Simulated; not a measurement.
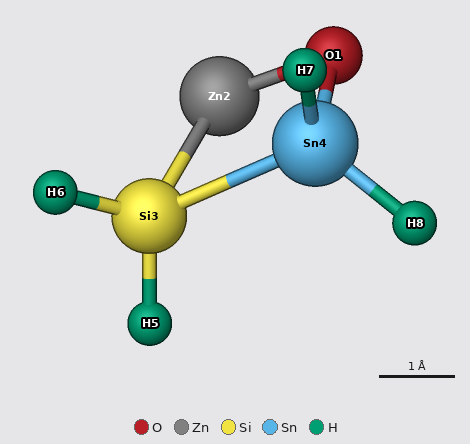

*The starting structure (ball-and-stick view, seen at a tilt; atoms are numbered from 1 in the order of the input). Sticks mark near contacts.*

# Run report: SnZnSiH₄O, molecular dynamics (part 1 of 2)

The run: molecular dynamics of SnZnSiH₄O. Method and program: RKS revPBE-d4/def2-SVP.

The geometry comes from this level: PBE0-D4/def2-TZVP. Figures and captions count atoms from 1; the log counts them from 0 in places.

### Input file
```yaml
crystal:
  periodic: [false, false, false]
  atoms:
    - {symbol: O, position_ang: [-0.114869, -1.573940, 1.421927]}
    - {symbol: Zn, position_ang: [0.758254, -0.026736, 1.915917]}
    - {symbol: Si, position_ang: [0.582804, 1.346999, -0.010429]}
    - {symbol: Sn, position_ang: [-0.587111, -0.964252, -0.414839]}
    - {symbol: H, position_ang: [1.796084, 1.636141, -0.820773]}
    - {symbol: H, position_ang: [-0.294407, 2.547801, 0.019752]}
    - {symbol: H, position_ang: [-2.289917, -0.951981, -0.566058]}
    - {symbol: H, position_ang: [0.149170, -2.014032, -1.545496]}
basis:
  gaussian: {orbitals: def2-SVP}
hamiltonian: {xc: {name: revPBE}, dispersion: d4}
md: {timestep: 0.5 fs, n_steps: 50, ensemble: nve, temperature: 500, initial_velocities: maxwell_boltzmann, seed: 13}
```

Machine: 4 threads of Arm Neoverse V2, 23 GiB of memory available, shared host.

Launch command:
```bash
dft run in.yaml --threads 4 --pin off --events-out ev --progress --plain --max-ram 10444MiB
```

### What the program printed
```
Functional definition: revPBE
  name "revPBE"
  cite "Zhang & Yang, Phys. Rev. Lett. 80, 890 (1998) doi:10.1103/PhysRevLett.80.890"
  cite "Perdew, Burke & Ernzerhof, Phys. Rev. Lett. 77, 3865 (1996) doi:10.1103/PhysRevLett.77.3865"
  parameter kappa = 1.245
  parameter beta = 0.06672455060314922
  exchange = pbe_x(kappa = kappa, mu = beta*pi^2/3)
  correlation = pbe_c(beta = beta)
1220 factors; their error is unknown
mean field evaluation 1: about -64212.6483 eV, gradient 8.0e1 eV
mean field evaluation 2: about -64042.1842 eV, gradient 2.1e2 eV
mean field evaluation 4: about -64223.4828 eV, gradient 2.4e1 eV
mean field evaluation 8: about -64224.7505 eV, gradient 2.2e-1 eV
mean field evaluation 16: about -64224.6899 eV, gradient 8.2e-4 eV
mean field -64224.68987503 eV, -2360.2138198489 hartree, gradient 4.6e-5 eV, S^2 0.000000; 0 other end points of the search recorded, 0 dependent functions left out
the calculation of the forces begins
reference -64224.68993776 eV, -2360.2138221541 hartree; 39, 39 occupied and 70, 70 virtual orbitals, 1220 factors
md step     0: t =     0.00 fs  T =   500.0 K  F+E_penalty+E_count = -64225.22178772 eV  E_kin = 0.387780 eV  conserved = -64224.83400773 eV  (28 SCF iters)
these checks for a lower state are left out or cut short: starts, cluster_reference, orbital_swaps, neighbouring_geometries, increment
1220 factors; their error is unknown
mean field -64224.70224793 eV, -2360.2142745446 hartree, gradient 9.9e-6 eV, S^2 0.000000; 0 other end points of the search recorded, 0 dependent functions left out
the calculation of the forces begins
reference -64224.70231076 eV, -2360.2142768536 hartree; 39, 39 occupied and 70, 70 virtual orbitals, 1220 factors
md step     1: t =     0.50 fs  T =   514.1 K  F+E_penalty+E_count = -64225.23273146 eV  E_kin = 0.398708 eV  conserved = -64224.83402299 eV  (30 SCF iters, 3 dispersion substeps)
[... from here on the SCF iterations and repeated set-up lines of each step are left out, up to the last step ...]
md step     2: t =     1.00 fs  T =   514.2 K  F+E_penalty+E_count = -64225.23275696 eV  E_kin = 0.398815 eV  conserved = -64224.83394211 eV  (30 SCF iters, 3 dispersion substeps)
md step     3: t =     1.50 fs  T =   501.7 K  F+E_penalty+E_count = -64225.22287623 eV  E_kin = 0.389078 eV  conserved = -64224.83379853 eV  (30 SCF iters, 3 dispersion substeps)
md step     4: t =     2.00 fs  T =   479.0 K  F+E_penalty+E_count = -64225.20514562 eV  E_kin = 0.371521 eV  conserved = -64224.83362480 eV  (30 SCF iters, 3 dispersion substeps)
md step     5: t =     2.50 fs  T =   449.7 K  F+E_penalty+E_count = -64225.18217720 eV  E_kin = 0.348734 eV  conserved = -64224.83344354 eV  (30 SCF iters, 3 dispersion substeps)
md step     6: t =     3.00 fs  T =   417.1 K  F+E_penalty+E_count = -64225.15674839 eV  E_kin = 0.323476 eV  conserved = -64224.83327234 eV  (30 SCF iters, 3 dispersion substeps)
md step     7: t =     3.50 fs  T =   384.7 K  F+E_penalty+E_count = -64225.13150843 eV  E_kin = 0.298386 eV  conserved = -64224.83312230 eV  (30 SCF iters, 3 dispersion substeps)
md step     8: t =     4.00 fs  T =   355.6 K  F+E_penalty+E_count = -64225.10878393 eV  E_kin = 0.275784 eV  conserved = -64224.83300037 eV  (30 SCF iters, 3 dispersion substeps)
md step     9: t =     4.50 fs  T =   332.1 K  F+E_penalty+E_count = -64225.09046073 eV  E_kin = 0.257550 eV  conserved = -64224.83291037 eV  (30 SCF iters, 3 dispersion substeps)
md step    10: t =     5.00 fs  T =   316.0 K  F+E_penalty+E_count = -64225.07792203 eV  E_kin = 0.245066 eV  conserved = -64224.83285617 eV  (30 SCF iters, 3 dispersion substeps)
md step    11: t =     5.50 fs  T =   308.4 K  F+E_penalty+E_count = -64225.07200824 eV  E_kin = 0.239168 eV  conserved = -64224.83284031 eV  (32 SCF iters, 3 dispersion substeps)
md step    12: t =     6.00 fs  T =   309.6 K  F+E_penalty+E_count = -64225.07298105 eV  E_kin = 0.240116 eV  conserved = -64224.83286509 eV  (31 SCF iters, 3 dispersion substeps)
md step    13: t =     6.50 fs  T =   319.2 K  F+E_penalty+E_count = -64225.08047796 eV  E_kin = 0.247545 eV  conserved = -64224.83293322 eV  (31 SCF iters, 3 dispersion substeps)
md step    14: t =     7.00 fs  T =   335.8 K  F+E_penalty+E_count = -64225.09346438 eV  E_kin = 0.260419 eV  conserved = -64224.83304572 eV  (30 SCF iters, 3 dispersion substeps)
md step    15: t =     7.50 fs  T =   357.2 K  F+E_penalty+E_count = -64225.11021491 eV  E_kin = 0.277015 eV  conserved = -64224.83320021 eV  (31 SCF iters, 3 dispersion substeps)
md step    16: t =     8.00 fs  T =   380.3 K  F+E_penalty+E_count = -64225.12835929 eV  E_kin = 0.294972 eV  conserved = -64224.83338762 eV  (31 SCF iters, 3 dispersion substeps)
md step    17: t =     8.50 fs  T =   401.6 K  F+E_penalty+E_count = -64225.14503561 eV  E_kin = 0.311444 eV  conserved = -64224.83359133 eV  (30 SCF iters, 3 dispersion substeps)
md step    18: t =     9.00 fs  T =   417.0 K  F+E_penalty+E_count = -64225.15717776 eV  E_kin = 0.323393 eV  conserved = -64224.83378492 eV  (28 SCF iters, 3 dispersion substeps)
md step    19: t =     9.50 fs  T =   423.0 K  F+E_penalty+E_count = -64225.16195542 eV  E_kin = 0.328024 eV  conserved = -64224.83393164 eV  (30 SCF iters, 3 dispersion substeps)
md step    20: t =    10.00 fs  T =   416.9 K  F+E_penalty+E_count = -64225.15735021 eV  E_kin = 0.323361 eV  conserved = -64224.83398902 eV  (31 SCF iters, 3 dispersion substeps)
md step    21: t =    10.50 fs  T =   398.2 K  F+E_penalty+E_count = -64225.14278850 eV  E_kin = 0.308866 eV  conserved = -64224.83392245 eV  (31 SCF iters, 3 dispersion substeps)
md step    22: t =    11.00 fs  T =   368.7 K  F+E_penalty+E_count = -64225.11964864 eV  E_kin = 0.285929 eV  conserved = -64224.83371988 eV  (30 SCF iters, 3 dispersion substeps)
md step    23: t =    11.50 fs  T =   332.7 K  F+E_penalty+E_count = -64225.09139873 eV  E_kin = 0.257991 eV  conserved = -64224.83340784 eV  (31 SCF iters, 3 dispersion substeps)
md step    24: t =    12.00 fs  T =   296.7 K  F+E_penalty+E_count = -64225.06312931 eV  E_kin = 0.230071 eV  conserved = -64224.83305788 eV  (30 SCF iters, 3 dispersion substeps)
md step    25: t =    12.50 fs  T =   267.7 K  F+E_penalty+E_count = -64225.04041842 eV  E_kin = 0.207648 eV  conserved = -64224.83277074 eV  (31 SCF iters, 3 dispersion substeps)
md step    26: t =    13.00 fs  T =   251.6 K  F+E_penalty+E_count = -64225.02779069 eV  E_kin = 0.195153 eV  conserved = -64224.83263753 eV  (31 SCF iters, 3 dispersion substeps)
md step    27: t =    13.50 fs  T =   251.0 K  F+E_penalty+E_count = -64225.02734034 eV  E_kin = 0.194641 eV  conserved = -64224.83269938 eV  (30 SCF iters, 3 dispersion substeps)
md step    28: t =    14.00 fs  T =   264.6 K  F+E_penalty+E_count = -64225.03811794 eV  E_kin = 0.205191 eV  conserved = -64224.83292703 eV  (30 SCF iters, 3 dispersion substeps)
md step    29: t =    14.50 fs  T =   288.0 K  F+E_penalty+E_count = -64225.05656138 eV  E_kin = 0.223323 eV  conserved = -64224.83323790 eV  (32 SCF iters, 3 dispersion substeps)
md step    30: t =    15.00 fs  T =   314.9 K  F+E_penalty+E_count = -64225.07773399 eV  E_kin = 0.244198 eV  conserved = -64224.83353615 eV  (31 SCF iters, 3 dispersion substeps)
md step    31: t =    15.50 fs  T =   339.2 K  F+E_penalty+E_count = -64225.09678914 eV  E_kin = 0.263039 eV  conserved = -64224.83375031 eV  (32 SCF iters, 3 dispersion substeps)
md step    32: t =    16.00 fs  T =   356.2 K  F+E_penalty+E_count = -64225.11009623 eV  E_kin = 0.276246 eV  conserved = -64224.83385049 eV  (32 SCF iters, 3 dispersion substeps)
md step    33: t =    16.50 fs  T =   363.5 K  F+E_penalty+E_count = -64225.11575291 eV  E_kin = 0.281908 eV  conserved = -64224.83384483 eV  (32 SCF iters, 3 dispersion substeps)
md step    34: t =    17.00 fs  T =   360.7 K  F+E_penalty+E_count = -64225.11352424 eV  E_kin = 0.279763 eV  conserved = -64224.83376088 eV  (30 SCF iters, 3 dispersion substeps)
md step    35: t =    17.50 fs  T =   349.2 K  F+E_penalty+E_count = -64225.10444233 eV  E_kin = 0.270808 eV  conserved = -64224.83363385 eV  (30 SCF iters, 3 dispersion substeps)
md step    36: t =    18.00 fs  T =   331.1 K  F+E_penalty+E_count = -64225.09029063 eV  E_kin = 0.256798 eV  conserved = -64224.83349233 eV  (30 SCF iters, 3 dispersion substeps)
md step    37: t =    18.50 fs  T =   309.2 K  F+E_penalty+E_count = -64225.07314927 eV  E_kin = 0.239793 eV  conserved = -64224.83335617 eV  (31 SCF iters, 3 dispersion substeps)
md step    38: t =    19.00 fs  T =   286.0 K  F+E_penalty+E_count = -64225.05506265 eV  E_kin = 0.221827 eV  conserved = -64224.83323589 eV  (30 SCF iters, 3 dispersion substeps)
md step    39: t =    19.50 fs  T =   263.9 K  F+E_penalty+E_count = -64225.03784063 eV  E_kin = 0.204703 eV  conserved = -64224.83313721 eV  (30 SCF iters, 3 dispersion substeps)
md step    40: t =    20.00 fs  T =   244.9 K  F+E_penalty+E_count = -64225.02296190 eV  E_kin = 0.189901 eV  conserved = -64224.83306041 eV  (30 SCF iters, 3 dispersion substeps)
md step    41: t =    20.50 fs  T =   230.2 K  F+E_penalty+E_count = -64225.01155711 eV  E_kin = 0.178551 eV  conserved = -64224.83300609 eV  (30 SCF iters, 3 dispersion substeps)
md step    42: t =    21.00 fs  T =   221.1 K  F+E_penalty+E_count = -64225.00442042 eV  E_kin = 0.171447 eV  conserved = -64224.83297347 eV  (31 SCF iters, 3 dispersion substeps)
md step    43: t =    21.50 fs  T =   218.0 K  F+E_penalty+E_count = -64225.00202458 eV  E_kin = 0.169060 eV  conserved = -64224.83296491 eV  (31 SCF iters, 3 dispersion substeps)
md step    44: t =    22.00 fs  T =   221.2 K  F+E_penalty+E_count = -64225.00449978 eV  E_kin = 0.171516 eV  conserved = -64224.83298368 eV  (30 SCF iters, 3 dispersion substeps)
md step    45: t =    22.50 fs  T =   230.2 K  F+E_penalty+E_count = -64225.01157786 eV  E_kin = 0.178544 eV  conserved = -64224.83303423 eV  (30 SCF iters, 3 dispersion substeps)
md step    46: t =    23.00 fs  T =   244.2 K  F+E_penalty+E_count = -64225.02251219 eV  E_kin = 0.189392 eV  conserved = -64224.83312046 eV  (30 SCF iters, 3 dispersion substeps)
md step    47: t =    23.50 fs  T =   261.4 K  F+E_penalty+E_count = -64225.03600871 eV  E_kin = 0.202766 eV  conserved = -64224.83324287 eV  (31 SCF iters, 3 dispersion substeps)
md step    48: t =    24.00 fs  T =   279.6 K  F+E_penalty+E_count = -64225.05021655 eV  E_kin = 0.216820 eV  conserved = -64224.83339670 eV  (31 SCF iters, 3 dispersion substeps)
md step    49: t =    24.50 fs  T =   295.6 K  F+E_penalty+E_count = -64225.06282222 eV  E_kin = 0.229255 eV  conserved = -64224.83356758 eV  (31 SCF iters, 3 dispersion substeps)
these checks for a lower state are left out or cut short: starts, cluster_reference, orbital_swaps, neighbouring_geometries, increment
1220 factors; their error is unknown
mean field -64224.55850246 eV, -2360.2089919961 hartree, gradient 1.1e-5 eV, S^2 0.000000; 0 other end points of the search recorded, 0 dependent functions left out
the calculation of the forces begins
reference -64224.55856492 eV, -2360.2089942916 hartree; 39, 39 occupied and 70, 70 virtual orbitals, 1220 factors
1220 factors; their error is unknown
mean field evaluation 416: about -64210.3161 eV, gradient 6.9e1 eV
mean field -64224.55850246 eV, -2360.2089919961 hartree, gradient 1.1e-5 eV, S^2 0.000000; 1 other end points of the search recorded, 0 dependent functions left out
the calculation of the forces begins
reference -64224.55856492 eV, -2360.2089942916 hartree; 39, 39 occupied and 70, 70 virtual orbitals, 1220 factors
md step    50: t =    25.00 fs  T =   306.3 K  F+E_penalty+E_count = -64225.07129232 eV  E_kin = 0.237561 eV  conserved = -64224.83373152 eV  (31 SCF iters, 3 dispersion substeps)
```

The run behind this (8 atoms in its input) took 52 s of wall time on 4 threads of Arm Neoverse V2. The machine was shared, so the time is rough. The program was a development build.
